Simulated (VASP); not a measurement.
# How PAW data sets and SCF threshold change a VASP run on ScSi, part 2 of 2

Aim: find what the PAW data sets and SCF threshold change for ScSi, and what they cost. The series runs use PBEsol. The start is a computed cell from the Materials Project.

VASP 6.6.1, plane waves and PAW; the level of theory is named at each step.

Still holding for the runs below: The k-mesh is coarse for a metal.

So far. Step 6 (SCF threshold: EDIFF = 0.01): The series starts at -7.0749 eV an atom and -1.97 GPa, after 9 cycles in 8.8 s. Step 7 (SCF threshold: EDIFF = 0.001): Against the run before the energy moves by -0.10 meV an atom and the pressure by -1.59 GPa, after 10 cycles in 9.4 s.

## Step 8: SCF threshold: EDIFF = 1E-04

Level of this step: PBEsol; plane waves and PAW (Sc_sv, Si) (VASP).

The input, INCAR:

```
SYSTEM = ScSi
PREC = Accurate
ENCUT = 400
EDIFF = 1E-04
NELM = 100
ISMEAR = -1
SIGMA = 0.05
LREAL = .FALSE.
ALGO = Normal
GGA = PS
NBANDS = 21
LASPH = .TRUE.
LORBIT = 11
LWAVE = .FALSE.
LCHARG = .FALSE.
KPAR = 4
ISIF = 2
```

The input, POSCAR:

```
ScSi
1.0
    1.9969585645     -4.9534918553      0.0000000000
    1.9969585645      4.9534918553      0.0000000000
    0.0000000000      0.0000000000      3.6674488900
Sc Si
2 2
Direct
    0.1392070300      0.8607929700      0.2500000000
    0.8607929700      0.1392070300      0.7500000000
    0.4194360600      0.5805639400      0.2500000000
    0.5805639400      0.4194360600      0.7500000000
```

The input, KPOINTS:

```
Automatic mesh
0
Gamma
7 7 7
0 0 0
```

PAW data sets: Sc_sv and Si (PBE family, release 64).

Run with:

```sh
$ mpirun -np 4 vasp_std
```

The program printed:

```text
[... set-up lines as in an earlier step ...]
 entering main loop
       N       E                     dE             d eps       ncg     rms          rms(c)
[... 11 cycles as in an earlier step ...]
DAV:  12    -0.283108234759E+02   -0.10737E-05   -0.32280E-05  2299   0.652E-02
   1 F= -.28310823E+02 E0= -.28299749E+02  d E =-.221485E-01
```

Wall time 11 s (4 MPI ranks of Intel Xeon Platinum 8488C (Sapphire Rapids), shared host); peak memory 0.8 GiB; 42 s of CPU time.

Parts of OUTCAR (step 8):

```text
  Total       -1.3854867     -1.1473748     -0.9952647      0.0000000      0.0000000      0.0000000
  in kB      -30.5941478    -25.3361909    -21.9773131      0.0000000      0.0000000      0.0000000
  external PRESSURE =     -25.9692173 kB  Pullay stress =       0.0000000 kB

 POSITION                                       TOTAL-FORCE (eV/Angst)
 -----------------------------------------------------------------------------------
      1.99696      3.57437      0.91686         0.000000      0.043242     -0.000000
      1.99696     -3.57437      2.75059         0.000000     -0.043242     -0.000000
      1.99696      0.79815      0.91686         0.000000      0.070715      0.000000
      1.99696     -0.79815      2.75059         0.000000     -0.070715     -0.000000
 -----------------------------------------------------------------------------------
    total drift:                                0.000000      0.000000      0.000000

  FREE ENERGIE OF THE ION-ELECTRON SYSTEM (eV)
  ---------------------------------------------------
  free  energy   TOTEN  =       -28.3108234759 eV

  energy  without entropy=      -28.2886749945  energy(sigma->0) =      -28.29974924

[... 2 parts as in an earlier step ...]

[... 1 further part left out ...]
[key lines of the parts left out:]
E-fermi :   6.3137
```

Against the run before the energy moves by +0.09 meV an atom and the pressure by +0.96 GPa, after 12 cycles in 11 s.

## Step 9: SCF threshold: EDIFF = 1E-05

INCAR, as its differences from that of step 8:

```diff
@@ -3,3 +3,3 @@
 ENCUT = 400
-EDIFF = 1E-04
+EDIFF = 1E-05
 NELM = 100
```

POSCAR is that of step 8.

KPOINTS is that of step 8.

Run with:

```sh
$ mpirun -np 4 vasp_std
```

The program printed:

```text
[... set-up lines as in an earlier step ...]
 entering main loop
       N       E                     dE             d eps       ncg     rms          rms(c)
[... 11 cycles as in an earlier step ...]
DAV:  12    -0.283108241755E+02   -0.17733E-05   -0.39270E-05  3067   0.652E-02
   1 F= -.28310824E+02 E0= -.28299750E+02  d E =-.221485E-01
```

The job ended after 11 s (4 MPI ranks; peak memory 0.81 GiB; 41 s of CPU time).

From OUTCAR (step 9):

```text
  Total       -1.3921656     -1.1541800     -1.0017137      0.0000000     -0.0000000      0.0000000
  in kB      -30.7416316    -25.4864615    -22.1197196      0.0000000     -0.0000000      0.0000000
  external PRESSURE =     -26.1159376 kB  Pullay stress =       0.0000000 kB

 POSITION                                       TOTAL-FORCE (eV/Angst)
 -----------------------------------------------------------------------------------
      1.99696      3.57437      0.91686         0.000000      0.043152      0.000000
      1.99696     -3.57437      2.75059         0.000000     -0.043152     -0.000000
      1.99696      0.79815      0.91686         0.000000      0.070722     -0.000000
      1.99696     -0.79815      2.75059         0.000000     -0.070722      0.000000
 -----------------------------------------------------------------------------------
    total drift:                                0.000000      0.000000      0.000000

  FREE ENERGIE OF THE ION-ELECTRON SYSTEM (eV)
  ---------------------------------------------------
  free  energy   TOTEN  =       -28.3108241755 eV

  energy  without entropy=      -28.2886756937  energy(sigma->0) =      -28.29974993

[... 2 parts as in an earlier step ...]

[... 1 further part left out ...]
[key lines of the parts left out:]
E-fermi :   6.3137
```

Against the run before the energy stays within 0.01 meV an atom; the pressure moves by -0.01 GPa, after 12 cycles in 11 s.

## Step 10: SCF threshold: EDIFF = 1E-06

INCAR, as its differences from that of step 9:

```diff
@@ -3,3 +3,3 @@
 ENCUT = 400
-EDIFF = 1E-05
+EDIFF = 1E-06
 NELM = 100
```

POSCAR is that of step 9.

KPOINTS is that of step 9.

Run with:

```sh
$ mpirun -np 4 vasp_std
```

The program printed:

```text
[... set-up lines as in an earlier step ...]
 entering main loop
       N       E                     dE             d eps       ncg     rms          rms(c)
[... 14 cycles as in an earlier step ...]
   1 F= -.28310823E+02 E0= -.28299754E+02  d E =-.221370E-01
```

Run time: 13 s. Hardware: 4 MPI ranks; peak memory 0.81 GiB; 47 s of CPU time.

From OUTCAR (step 10):

```text
[... 6 parts as in an earlier step ...]

[... 1 further part left out ...]
[key lines of the parts left out:]
E-fermi :   6.3142
```

Against the run before the energy stays within 0.01 meV an atom; the pressure moves by -0.05 GPa, after 14 cycles in 13 s.

## Step 11: SCF threshold: EDIFF = 1E-08

INCAR, as its differences from that of step 10:

```diff
@@ -3,3 +3,3 @@
 ENCUT = 400
-EDIFF = 1E-06
+EDIFF = 1E-08
 NELM = 100
```

POSCAR is that of step 10.

KPOINTS is that of step 10.

Run with:

```sh
$ mpirun -np 4 vasp_std
```

The program printed:

```text
[... set-up lines as in an earlier step ...]
 entering main loop
       N       E                     dE             d eps       ncg     rms          rms(c)
[... 12 cycles as in an earlier step ...]
DAV:  13    -0.283108224619E+02    0.23568E-05   -0.71591E-06  4019   0.236E-02    0.545E-03
DAV:  14    -0.283108226001E+02   -0.13826E-06   -0.47003E-07  3923   0.465E-03    0.138E-03
DAV:  15    -0.283108225826E+02    0.17494E-07   -0.13957E-07  3592   0.295E-03    0.438E-04
DAV:  16    -0.283108225986E+02   -0.15933E-07   -0.38424E-09  2304   0.138E-03    0.321E-04
DAV:  17    -0.283108226020E+02   -0.34838E-08   -0.20197E-09  2274   0.827E-04
   1 F= -.28310823E+02 E0= -.28299755E+02  d E =-.221361E-01
```

The job ended after 14 s (4 MPI ranks; peak memory 0.8 GiB).

Parts of OUTCAR (step 11):

```text
  Total       -1.4185302     -1.1777922     -1.0311323      0.0000000      0.0000000      0.0000000
  in kB      -31.3238106    -26.0078631    -22.7693386      0.0000000      0.0000000      0.0000000
  external PRESSURE =     -26.7003374 kB  Pullay stress =       0.0000000 kB

 POSITION                                       TOTAL-FORCE (eV/Angst)
 -----------------------------------------------------------------------------------
      1.99696      3.57437      0.91686         0.000000      0.042476     -0.000000
      1.99696     -3.57437      2.75059         0.000000     -0.042476     -0.000000
      1.99696      0.79815      0.91686         0.000000      0.069988     -0.000000
      1.99696     -0.79815      2.75059         0.000000     -0.069988      0.000000
 -----------------------------------------------------------------------------------
    total drift:                                0.000000      0.000000      0.000000

  FREE ENERGIE OF THE ION-ELECTRON SYSTEM (eV)
  ---------------------------------------------------
  free  energy   TOTEN  =       -28.3108226020 eV

  energy  without entropy=      -28.2886865322  energy(sigma->0) =      -28.29975457

[... 2 parts as in an earlier step ...]

[... 1 further part left out ...]
[key lines of the parts left out:]
E-fermi :   6.3143
```

Against the run before the energy stays within 0.01 meV an atom; the pressure moves by -0.01 GPa, after 17 cycles in 14 s.

## Step 12: The SCF threshold series as a table

This step: convergence of PBEsol results with the threshold; plane waves and PAW (VASP 6.6.1).

This step runs nothing: it gathers the runs above.

Differences are taken from the run with EDIFF = 1E-08. Results of the series, by row:

| setting | status | energy less the reference (meV/atom) | pressure (GPa) | largest force difference (meV/Å) | SCF cycles | wall time (s) |
| --- | --- | --- | --- | --- | --- | --- |
| EDIFF = 0.01 | converged | 0.009758 | -1.967 | 36.16 | 9 | 8.8 |
| EDIFF = 0.001 | converged | -0.08943 | -3.555 | 24.55 | 10 | 9.4 |
| EDIFF = 1E-04 | converged | 0.001332 | -2.597 | 0.766 | 12 | 11.2 |
| EDIFF = 1E-05 | converged | 0.00116 | -2.612 | 0.734 | 12 | 11 |
| EDIFF = 1E-06 | converged | 1.12e-4 | -2.664 | 0.613 | 14 | 12.6 |
| EDIFF = 1E-08 | converged | 0 | -2.67 | 0 | 17 | 14.4 |

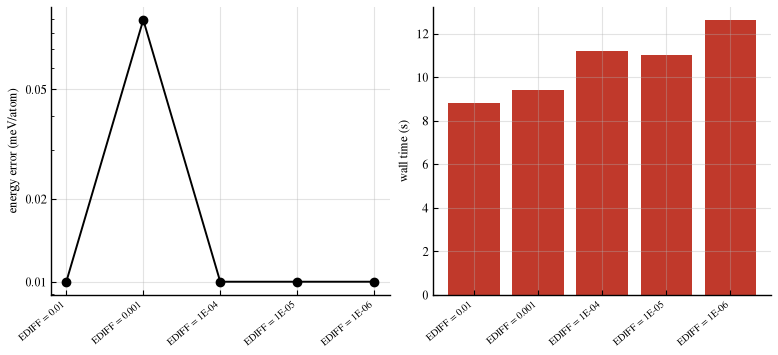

The energy error in size, against the reference run (errors under 0.01 are drawn at 0.01), and the wall time by setting.

## Step 13: What came out

```yaml
spread_of_the_pressure_over_the_paw_data_sets: 0.280 GPa
scf_threshold_from_which_the_energy_stays_within_10_mev_atom_of_the_reference: EDIFF = 0.01
scf_threshold_from_which_the_energy_stays_within_1_mev_atom_of_the_reference: EDIFF = 0.01
scf_threshold_from_which_the_pressure_stays_within_0p2_gpa_of_the_reference: EDIFF = 1E-04
spread_of_the_pressure_over_the_scf_threshold: 1.59 GPa
spread_of_the_energy_over_the_scf_threshold: 0.0992 meV/atom
```

In words: The choice of data set moves the pressure between -2.94 GPa (gw 64: Sc_sv_GW Si_GW) and -2.66 GPa (minimal 64: Sc_sv Si); the cutoffs differ too (400 and 500 eV). From EDIFF = 0.01 on, the energy stays within 1 meV an atom of the reference, at 61 % of its time. The pressure holds within 0.2 GPa from EDIFF = 1E-04 on. The loosest stop saves 8 of 17 cycles and costs +0.0 meV an atom, +0.70 GPa, 36.2 meV/Å in forces. Data sets differ in their zero of energy, so energies are not compared.

[Lines on the potential files, build, host, timing and source positions are cut from VASP's logs without a mark.]

[Logs are printed without paths, hosts, clocks, repeated set-up lines and the standing remarks that a program may print on its own settings, such as how far it seeks lower states.]

[Hosts, paths, dates, database ids (printed as entryN), source tags and the programs' standing remarks are cut or masked in the printed files.]

[A measured line is paired with the nearest computed mode of its activity, which favours agreement.]

[In band tables of VASP the shares of atoms and orbitals are scaled to a sum of 1 inside the atoms' spheres.]
